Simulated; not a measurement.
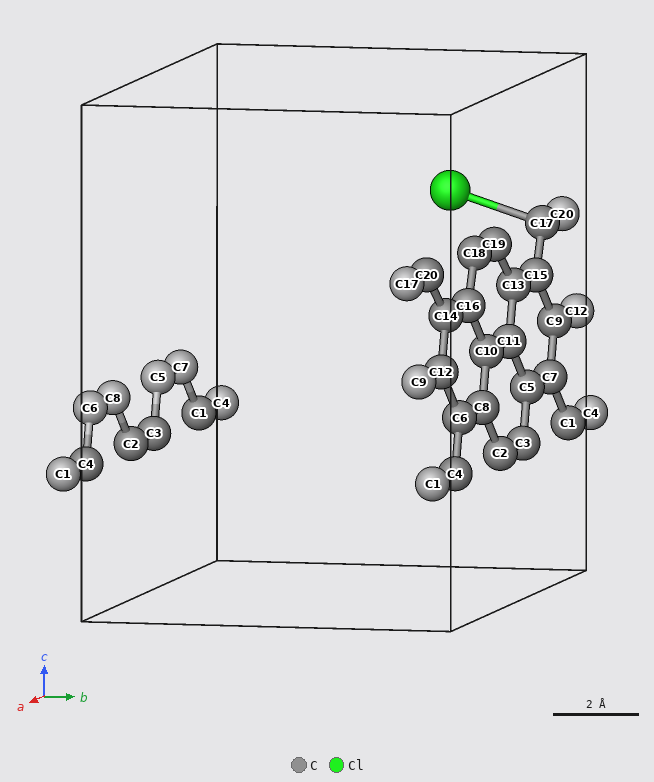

The input geometry (ball-and-stick view of the cell of the calculation, with the vacuum cut short, seen slightly off an axis; neighbours outside the cell are drawn fainter; atoms are numbered from 1 in the order of the input).

# C$_{20}$Cl: single-point calculation

C$_{20}$Cl (slab, 21 atoms in the cell), computed with DFT, PBE, plane waves, PAW, PAW set soft_1, no spin polarisation.

The structure derives from a Materials Project entry. Figures and captions count atoms from 1; the log counts them from 0 in places.

Log:
```
band count auto-derived: 66 (N_el = 87.0; filled up to band 44; 65 by the electrons, moments and atoms)
Engine: dft, aarch64-unknown-linux-gnu
Pseudopotentials: kind: paw
Pseudopotential: C, paw, valence charge 4, recommended cutoff 420 eV (normal), [file]
Pseudopotential: Cl, paw, valence charge 7, recommended cutoff 420 eV (normal), [file]
Functional definition: PBE
  parameter kappa = 0.804
  parameter beta = 0.06672455060314922
  exchange = pbe_x(kappa = kappa, mu = beta*pi^2/3)
  correlation = pbe_c(beta = beta)
Crystal: 21 atoms, lattice volume = 1491.912 Å³
Basis set: ecut = 420 eV, 29123 PW (Γ), exchange–correlation on 120×120×288 points (8 copies of the dense FFT grid, shifted against one another)
Bands: 66, of which v1, the nominal top of the filled ones, is band 44 counted from 1 (43 counted from 0)
Symmetry: 1 space group operations
k-points: 7 of 12 (time reversal used)
Non-local potential: C, projectors of the file, l = 0: 2, l = 1: 2, l = 2: 1
Non-local potential: Cl, projectors of the file, l = 0: 2, l = 1: 2, l = 2: 1
PAW form: soft (Blöchl's): semilocal exchange-correlation on the pseudo side does not see the compensation charge
PAW one-centre angular grid: C, 110 points (default); XC on 64 Gauss nodes
PAW one-centre angular grid: Cl, 110 points (default); XC on 64 Gauss nodes
Initial density: superposition of atomic densities (neutral atoms: chi_scale 0, normalization atom)
Initial wavefunctions: pseudopotential atomic-orbital guess
Functional: x = pbe(κ = 0.804, μ = 0.2195149727645171), c = pbe(β = 0.06672455060314922)
SCF iter   1: F=—  HF=-6090.711684 eV  |F-HF|=—  |Δ(HF+E_count)|=         —  Δρ=4.59e-2  dr2=3.20e1  ethr=3.10e-3  p=-0.000 e·Å  D=-2.21e-7 V/Å  ΔV_dip=0.00 eV  dr2_dipole=8.55e-2  V_vac-E_F(+/−)=8.35/8.35 eV  ⟨swp⟩=7.7  Hψ=2339  notcnv=0  defer=75
efield: sawtooth ramp at fractional position 0.8129 (placed from the atoms, in the widest stretch of the axis that holds none; the zero of the levels goes with the place), width 0.0400; the density the first Hamiltonian is built on has a dipole p = -0.000 e·Å; the dipole correction subtracts the counter field D = -2.21e-7 V/Å, which shifts the + side's vacuum level by +0.00 eV against the − side's; the planar-averaged density in the ramp window peaks in size at 2.9e-7 e/Å³
preconditioner: auto → none  [metal: no gap  n_scr=118 (ndim 8)  ℏωp=8.5 eV  f_vac=0.757  sad-step TF]
SCF iter   2: F=—  HF=-6081.734924 eV  |F-HF|=—  |Δ(HF+E_count)|=    8.98e0  Δρ=2.18e-2  dr2=7.75e0  ethr=3.10e-3  p=-0.000 e·Å  D=-9.65e-6 V/Å  ΔV_dip=0.00 eV  dr2_dipole=1.45e-2  V_vac-E_F(+/−)=7.90/7.90 eV  ⟨swp⟩=3.0  Hψ=940  notcnv=0  defer=97  κ⁻¹=1.0e0(r=1)
SCF iter   3: F=—  HF=-6081.093595 eV  |F-HF|=—  |Δ(HF+E_count)|=   6.41e-1  Δρ=1.85e-2  dr2=2.25e1  ethr=3.10e-3  p=0.577 e·Å  D=7.00e-2 V/Å  ΔV_dip=-1.42 eV  dr2_dipole=4.03e0  V_vac-E_F(+/−)=5.83/7.25 eV  ⟨swp⟩=3.3  Hψ=935  notcnv=0  defer=106  κ⁻¹=3.2e-1(r=2)
SCF iter   4: F=—  HF=-6080.769875 eV  |F-HF|=—  |Δ(HF+E_count)|=   3.24e-1  Δρ=2.93e-2  dr2=6.81e1  ethr=3.10e-3  p=-0.532 e·Å  D=-6.45e-2 V/Å  ΔV_dip=1.31 eV  dr2_dipole=1.35e1  V_vac-E_F(+/−)=6.93/5.62 eV  ⟨swp⟩=2.7  Hψ=763  notcnv=0  defer=101  κ⁻¹=6.9e-2(r=3)
SCF iter   5: F=—  HF=-6078.816280 eV  |F-HF|=—  |Δ(HF+E_count)|=    1.95e0  Δρ=6.05e-3  dr2=1.79e0  ethr=3.10e-3  p=0.038 e·Å  D=4.63e-3 V/Å  ΔV_dip=-0.09 eV  dr2_dipole=3.62e-1  V_vac-E_F(+/−)=6.49/6.59 eV  ⟨swp⟩=2.3  Hψ=673  notcnv=0  defer=93  κ⁻¹=1.3e-3(r=4)
SCF iter   6: F=—  HF=-6078.706672 eV  |F-HF|=—  |Δ(HF+E_count)|=   1.10e-1  Δρ=3.43e-3  dr2=4.18e-1  ethr=2.06e-3  p=-0.065 e·Å  D=-7.92e-3 V/Å  ΔV_dip=0.16 eV  dr2_dipole=3.12e-2  V_vac-E_F(+/−)=6.49/6.32 eV  ⟨swp⟩=1.6  Hψ=536  notcnv=0  defer=93  κ⁻¹=6.6e-4(r=5)
SCF iter   7: F=—  HF=-6078.671700 eV  |F-HF|=—  |Δ(HF+E_count)|=   3.50e-2  Δρ=2.50e-3  dr2=2.34e-1  ethr=4.81e-4  p=-0.114 e·Å  D=-1.38e-2 V/Å  ΔV_dip=0.28 eV  dr2_dipole=7.62e-3  V_vac-E_F(+/−)=6.50/6.22 eV  ⟨swp⟩=2.0  Hψ=552  notcnv=0  defer=101  κ⁻¹=4.9e-4(r=6)
SCF iter   8: F=—  HF=-6078.652939 eV  |F-HF|=—  |Δ(HF+E_count)|=   1.88e-2  Δρ=1.68e-3  dr2=1.11e-1  ethr=2.68e-4  p=-0.128 e·Å  D=-1.55e-2 V/Å  ΔV_dip=0.31 eV  dr2_dipole=6.86e-3  V_vac-E_F(+/−)=6.51/6.20 eV  ⟨swp⟩=2.0  Hψ=464  notcnv=0  defer=101  κ⁻¹=1.1e-4(r=7)
SCF iter   9: F=—  HF=-6078.645215 eV  |F-HF|=—  |Δ(HF+E_count)|=   7.72e-3  Δρ=1.19e-3  dr2=6.34e-2  ethr=1.28e-4  p=-0.129 e·Å  D=-1.57e-2 V/Å  ΔV_dip=0.32 eV  dr2_dipole=7.38e-3  V_vac-E_F(+/−)=6.51/6.20 eV  ⟨swp⟩=1.7  Hψ=373  notcnv=0  defer=101  κ⁻¹=2.0e-5(r=8)
SCF iter  10: F=—  HF=-6078.639700 eV  |F-HF|=—  |Δ(HF+E_count)|=   5.51e-3  Δρ=7.58e-4  dr2=3.17e-2  ethr=7.28e-5  p=-0.132 e·Å  D=-1.60e-2 V/Å  ΔV_dip=0.32 eV  dr2_dipole=5.95e-3  V_vac-E_F(+/−)=6.52/6.19 eV  ⟨swp⟩=1.0  Hψ=480  notcnv=0  defer=101  κ⁻¹=1.1e-5(r=8)
SCF iter  11: F=—  HF=-6078.636927 eV  |F-HF|=—  |Δ(HF+E_count)|=   2.77e-3  Δρ=3.89e-4  dr2=5.56e-3  ethr=3.65e-5  p=-0.150 e·Å  D=-1.82e-2 V/Å  ΔV_dip=0.37 eV  dr2_dipole=3.03e-4  V_vac-E_F(+/−)=6.54/6.17 eV  ⟨swp⟩=1.0  Hψ=413  notcnv=0  defer=101  κ⁻¹=4.3e-6(r=8)
SCF iter  12: F=—  HF=-6078.635970 eV  |F-HF|=—  |Δ(HF+E_count)|=   9.57e-4  Δρ=2.00e-4  dr2=1.26e-3  ethr=6.39e-6  p=-0.154 e·Å  D=-1.86e-2 V/Å  ΔV_dip=0.38 eV  dr2_dipole=6.80e-5  V_vac-E_F(+/−)=6.55/6.17 eV  ⟨swp⟩=2.0  Hψ=649  notcnv=0  defer=105  κ⁻¹=6.2e-6(r=8)
SCF iter  13: F=—  HF=-6078.635802 eV  |F-HF|=—  |Δ(HF+E_count)|=   1.69e-4  Δρ=1.00e-4  dr2=3.74e-4  ethr=1.45e-6  p=-0.155 e·Å  D=-1.88e-2 V/Å  ΔV_dip=0.38 eV  dr2_dipole=2.97e-5  V_vac-E_F(+/−)=6.56/6.17 eV  ⟨swp⟩=2.4  Hψ=602  notcnv=0  defer=105  κ⁻¹=1.4e-4(r=8)
SCF iter  14: F=—  HF=-6078.635757 eV  |F-HF|=—  |Δ(HF+E_count)|=   4.44e-5  Δρ=3.33e-5  dr2=1.67e-5  ethr=4.30e-7  p=-0.156 e·Å  D=-1.90e-2 V/Å  ΔV_dip=0.38 eV  dr2_dipole=2.33e-8  V_vac-E_F(+/−)=6.56/6.17 eV  ⟨swp⟩=2.0  Hψ=495  notcnv=0  defer=105  κ⁻¹=8.6e-5(r=8)
SCF iter  15: F=—  HF=-6078.635687 eV  |F-HF|=—  |Δ(HF+E_count)|=   7.01e-5  Δρ=1.70e-5  dr2=1.05e-5  ethr=1.92e-8  p=-0.157 e·Å  D=-1.90e-2 V/Å  ΔV_dip=0.39 eV  dr2_dipole=2.03e-6  V_vac-E_F(+/−)=6.56/6.17 eV  ⟨swp⟩=2.4  Hψ=666  notcnv=0  defer=105  κ⁻¹=2.5e-5(r=8)
SCF iter  16: F=—  HF=-6078.635687 eV  |F-HF|=—  |Δ(HF+E_count)|=   1.88e-7  Δρ=7.83e-6  dr2=2.92e-6  ethr=1.21e-8  p=-0.156 e·Å  D=-1.90e-2 V/Å  ΔV_dip=0.38 eV  dr2_dipole=5.10e-7  V_vac-E_F(+/−)=6.56/6.17 eV  ⟨swp⟩=2.0  Hψ=378  notcnv=0  defer=105  κ⁻¹=2.6e-5(r=8)
SCF iter  17: F=—  HF=-6078.635687 eV  |F-HF|=—  |Δ(HF+E_count)|=   1.14e-7  Δρ=3.73e-6  dr2=4.04e-7  ethr=3.36e-9  p=-0.156 e·Å  D=-1.90e-2 V/Å  ΔV_dip=0.38 eV  dr2_dipole=3.19e-8  V_vac-E_F(+/−)=6.56/6.17 eV  ⟨swp⟩=2.3  Hψ=445  notcnv=0  defer=105  κ⁻¹=1.9e-5(r=8)
SCF iter  18: F=-6078.635687 eV  HF=-6078.635687 eV  |F-HF|=6.08e-8  |Δ(HF+E_count)|=   1.56e-8  Δρ=1.88e-6  dr2=8.33e-8  ethr=1.15e-10  p=-0.156 e·Å  D=-1.90e-2 V/Å  ΔV_dip=0.38 eV  dr2_dipole=2.48e-9  V_vac-E_F(+/−)=6.56/6.17 eV  ⟨swp⟩=22.7  Hψ=3974  notcnv=0
SCF 1 converged in 18 iterations: F = -6078.635687 eV  dr2 = 8.33e-8
  greatest PAW one-centre occupation: 0.911 electrons in one spin orbital (limit 2), on the Cl atom at site 20 (counted from 0), in its partial waves of l = 0
```

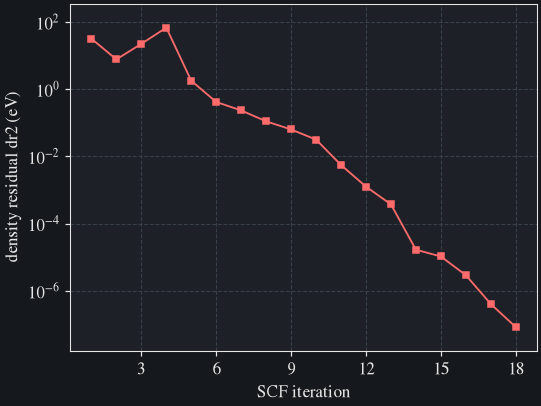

Convergence of the self-consistent field: density residual dr2 against the SCF iteration. The residual falls unevenly and jumps up by a factor of two or more 2 times on the way down.

```
SCF converged after 18 iterations
Stability not checked: this state was not tested for a lower state beside it, because the mixer in use, unlike msr1, does not test its closes by its own steps (another_mixer; see scf.mixing.algorithm and scf.lower_state_search)
Free energy (F): -6078.635687 eV
Harris-Foulkes:  -6078.635687 eV  (|F-HF|=6.08e-8)
Internal energy: -6078.635687 eV  (E = F + TS)
E sigma→0 (E₀):  -6078.635687 eV
Fermi energy:    -4.651164 eV
Dipole field:    D = -0.018992 V/Å  (p = -0.156585 e·Å, saw-weighted, corrected)
Work function:   Φ+ = 6.5589 eV   Φ− = 6.1738 eV
Levels:          The Fermi level and band energies are counted from a zero that moves with the ramp; work functions are not
--- Per-component energies (eV) ---
  E_band       = -1063.173329
  E_kinetic    = 1882.021049
  E_local      = -24807.289067  (includes V_loc(G=0)·N_el)
  E_nonlocal   = 504.774445
  E_hartree    = 11380.618086
  E_xc         = -1027.193061
  E_vxc        = -1246.605628  (∫ρ·V_xc dr)
  E_paw        = -2658.943526  (= ΣΔE_a)
  E_vpaw       = -157.177671  (= ΣTr[D̂ρ^β])
  E_aug_tail   = 0.000447  (compensation charges beyond the density's cutoff)
  E_efield     = 0.001487  (sawtooth field / dipole correction)
  E_vefield    = -0.133111  (∫n·V_field dr)
  E_ewald      = 8647.374453
  E_smearing   = -0.000000  (= −TS)
  E_closure    = -0.000000  (closes the sum)
  Σ components = -6078.635687   (vs F -6078.635687, Δ=0.00e0)
--- Forces (eV/Å), atoms counted from 1 ---
  atom   1  C     -6.89566077    -0.07658857     1.09269050
  atom   2  C     -6.80014249    -0.14735929     1.18776581
  atom   3  C      6.84191856    -0.19380659     1.12710225
  atom   4  C      6.99618282    -0.21307495     1.05898357
  atom   5  C     -0.39498211     0.17258750    -1.03034795
  atom   6  C     -0.22832019     0.12275825    -0.85122116
  atom   7  C      0.38955042     0.13155227    -1.16648028
  atom   8  C      0.30416317     0.14727714    -1.16261016
  atom   9  C      0.12876834     0.12721168     0.08035645
  atom  10  C     -0.03683839    -0.02156921    -0.02208080
  atom  11  C      0.01207826    -0.01715396    -0.07775009
  atom  12  C     -0.05650604    -0.15999888    -0.48902849
  atom  13  C     -0.26637773     0.05389284     0.07086086
  atom  14  C      0.60691537     0.21412135     0.41268050
  atom  15  C      0.17058933     0.65018222    -0.75561766
  atom  16  C     -0.14201042     0.16129989     0.06927793
  atom  17  C      2.22556599    -1.99332511     0.56081507
  atom  18  C     -0.09152710    -0.02035431     0.10161294
  atom  19  C      0.18253979    -0.04575362    -0.10255164
  atom  20  C     -2.88750647     0.17172015    -0.11704612
  atom  21  Cl    -0.05810453     0.93637292     0.01275881
  max |Σ_I F_I| component: 2.96e-4 eV/Å
--- Band table (eV; the first three rows and the last of 7) ---
  k-point 0: bands = ["-23.0328", "-21.7430", "-21.4795", "-21.2630", "-20.0986", "-19.6596", "-18.6322", "-17.9696", "-17.8117", "-17.5846", "-17.1457", "-16.3675", "-16.1234", "-15.7344", "-14.4580", "-13.2245", "-13.1734", "-12.9779", "-12.4435", "-12.0607", "-11.5469", "-10.9910", "-10.8413", "-10.5737", "-10.5498", "-9.7678", "-9.6494", "-9.4251", "-9.2803", "-9.2312", "-9.2050", "-7.9749", "-7.6076", "-7.1165", "-6.5532", "-6.3921", "-6.2090", "-5.9007", "-5.6449", "-5.5573", "-5.5506", "-5.4186", "-4.9603", "-4.6967", "-3.9129", "-3.4838", "-3.4229", "-3.0627", "-2.6129", "-2.0649", "-1.3520", "-0.2438", "-0.1849", "0.1674", "0.9588", "1.0926", "1.4367", "2.1549", "2.2202", "2.2446", "2.3187", "2.3291", "2.4292", "2.7072", "2.8677", "3.1773"]
  k-point 1: bands = ["-23.0328", "-21.7430", "-21.4795", "-21.2630", "-20.0986", "-19.6596", "-18.6322", "-17.9696", "-17.8117", "-17.5846", "-17.1457", "-16.3675", "-16.1234", "-15.7345", "-14.4580", "-13.2245", "-13.1734", "-12.9779", "-12.4436", "-12.0607", "-11.5469", "-10.9910", "-10.8413", "-10.5737", "-10.5498", "-9.7678", "-9.6494", "-9.4248", "-9.2804", "-9.2312", "-9.2050", "-7.9747", "-7.6078", "-7.1177", "-6.5532", "-6.3925", "-6.2089", "-5.9006", "-5.6447", "-5.5571", "-5.5499", "-5.4182", "-4.9606", "-4.6968", "-3.9139", "-3.4838", "-3.4230", "-3.0654", "-2.6131", "-2.0666", "-1.3515", "-0.2435", "-0.1856", "0.4702", "0.9632", "1.2378", "1.4495", "1.6535", "1.9999", "2.1576", "2.2361", "2.3404", "2.5099", "2.5790", "2.6385", "2.8534"]
  k-point 2: bands = ["-22.9433", "-22.2367", "-21.1863", "-20.8620", "-20.4406", "-19.1479", "-18.8462", "-18.4511", "-18.0237", "-17.6180", "-17.2500", "-16.0922", "-15.4958", "-15.4130", "-14.6207", "-13.9902", "-13.1050", "-12.8710", "-12.3045", "-12.2311", "-11.1990", "-11.1378", "-11.0482", "-10.8826", "-10.2315", "-10.0338", "-9.6096", "-9.4994", "-9.2822", "-9.1710", "-8.5326", "-8.2509", "-7.3617", "-6.8563", "-6.5340", "-6.4241", "-6.2355", "-6.1455", "-5.8936", "-5.6790", "-5.5685", "-5.4623", "-5.0586", "-4.5894", "-4.4155", "-3.5760", "-3.0327", "-2.6408", "-2.2085", "-1.9239", "-1.2722", "-0.6722", "-0.3834", "0.3042", "0.9474", "1.2235", "1.3834", "1.5513", "1.5755", "2.2598", "2.3012", "2.4260", "2.4927", "2.6373", "2.7869", "2.9709"]
  k-point 6: bands = ["-22.6799", "-22.6719", "-20.9733", "-20.9120", "-19.8563", "-19.8227", "-18.6135", "-18.4214", "-18.0578", "-17.9732", "-17.6026", "-15.2372", "-15.1803", "-14.7872", "-14.7800", "-14.3914", "-14.3765", "-12.1911", "-12.1720", "-11.8715", "-11.8235", "-11.3082", "-11.2767", "-10.5725", "-10.5495", "-9.7386", "-9.7255", "-9.3334", "-9.2881", "-8.9698", "-8.8118", "-7.5021", "-7.2657", "-7.1251", "-6.5994", "-6.4677", "-6.4228", "-5.8992", "-5.8417", "-5.8169", "-5.7995", "-5.4707", "-5.4120", "-4.7340", "-4.0311", "-3.9301", "-2.8167", "-2.4938", "-1.7369", "-1.6598", "-0.9146", "-0.8232", "-0.4503", "-0.3915", "0.7914", "1.2247", "1.4664", "1.6843", "1.9890", "2.0245", "2.1602", "2.2506", "2.3305", "2.3965", "2.5170", "2.6395"]
```

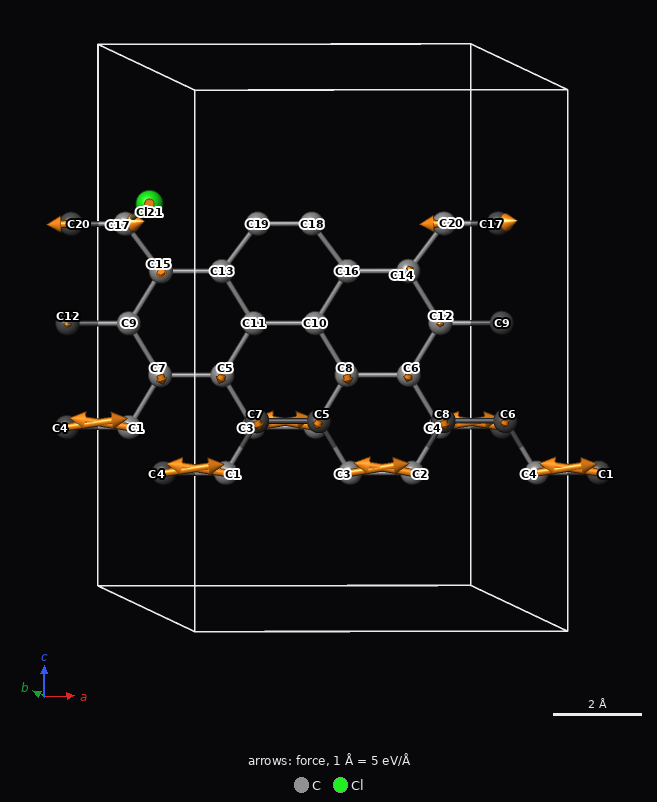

Forces on the atoms as orange arrows (ball-and-stick view of the cell of the calculation, with the vacuum cut short, seen slightly off an axis; neighbours outside the cell are drawn fainter; atoms are numbered from 1 in the order of the input); the smallest are left out. The largest act on C4 (7.08 eV/Å); C1 (6.98 eV/Å); C3 (6.94 eV/Å); C2 (6.90 eV/Å), among others. The geometry is not a stationary point of this energy.

This output came from the following input.

Input file:
```yaml
crystal:
  lattice:
    - [8.5436715405, 0.0, 0.0]
    - [-2.1359178851, 8.6110540208, 0.0]
    - [0.0, 0.0, 20.2788010925]
  atoms:
    - { symbol: C, position: [0.0782061927, 0.9794914374, 0.1972503198] }
    - { symbol: C, position: [0.5782061927, 0.9794914374, 0.1972503198] }
    - { symbol: C, position: [0.411539526, 0.9794914374, 0.1972503198] }
    - { symbol: C, position: [0.911539526, 0.9794914374, 0.1972503198] }
    - { symbol: C, position: [0.3230790521, 0.9589828748, 0.2574344476] }
    - { symbol: C, position: [0.823079052, 0.9589828748, 0.2574344476] }
    - { symbol: C, position: [0.1564123854, 0.9589828748, 0.2574344476] }
    - { symbol: C, position: [0.6564123854, 0.9589828748, 0.2574344476] }
    - { symbol: C, position: [0.0669021097, 0.9383827631, 0.317527029] }
    - { symbol: C, position: [0.5669021097, 0.9383827631, 0.317527029] }
    - { symbol: C, position: [0.4022889442, 0.9383825652, 0.317527032] }
    - { symbol: C, position: [0.9022889442, 0.9383825652, 0.317527032] }
    - { symbol: C, position: [0.3111130079, 0.9176685367, 0.3778997893] }
    - { symbol: C, position: [0.8111130079, 0.9176685367, 0.3778997893] }
    - { symbol: C, position: [0.1477209542, 0.9176685463, 0.3778997009] }
    - { symbol: C, position: [0.6477209542, 0.9176685463, 0.3778997009] }
    - { symbol: C, position: [0.0473696108, 0.8987953018, 0.4329048139] }
    - { symbol: C, position: [0.5473696108, 0.8987953018, 0.4329048139] }
    - { symbol: C, position: [0.40202608, 0.8987945823, 0.4329053307] }
    - { symbol: C, position: [0.90202608, 0.8987945823, 0.4329053307] }
    - { symbol: Cl, position: [0.0473696108, 1.6487953018, 0.4685266186] }
  symmetry: { detect: false }
kpoints:
  mp_grid: { grid: [4, 3, 1] }
hamiltonian:
  xc: pbe
  pseudopotentials: { kind: paw, paw: { folder: soft_1 } }
scf:
  occupations: { method: tetrahedron_uncorrected }
output:
  forces: true
  eigenvalues: true
efield:
  axis: 3
  dipole_correction: true
  ramp_width: 0.04
```

Command:
```bash
dft run input.yaml --threads 4 --pin off --max-ram 12288MiB --backend cpu --events-out ev --progress --plain --runs-dir out
```

Results in brief:

| quantity | value |
| --- | --- |
| outcome | converged |
| electrons treated | 87 |
| free energy | −6078.6357 eV |
| Fermi energy | −4.651 eV |
| gap on the k-point mesh | none (metallic) |
| largest force (length of the vector) | 7.079 eV/Å |
| hardware | 4 threads of Arm Neoverse V2, 24 GiB of memory available, shared host |
| wall time | 23 s (CPU time 92 s) |
| peak memory | 2.2 GiB |

Notes:

Settings chosen away from the usual ones: scf.occupations.width removed; scf.occupations.method set to tetrahedron_uncorrected (from gaussian); crystal.symmetry set to {"detect": false}; basis.ecutwfc removed. The cell holds an odd number of electrons but the run has no spin polarisation, so it comes out as a metal.
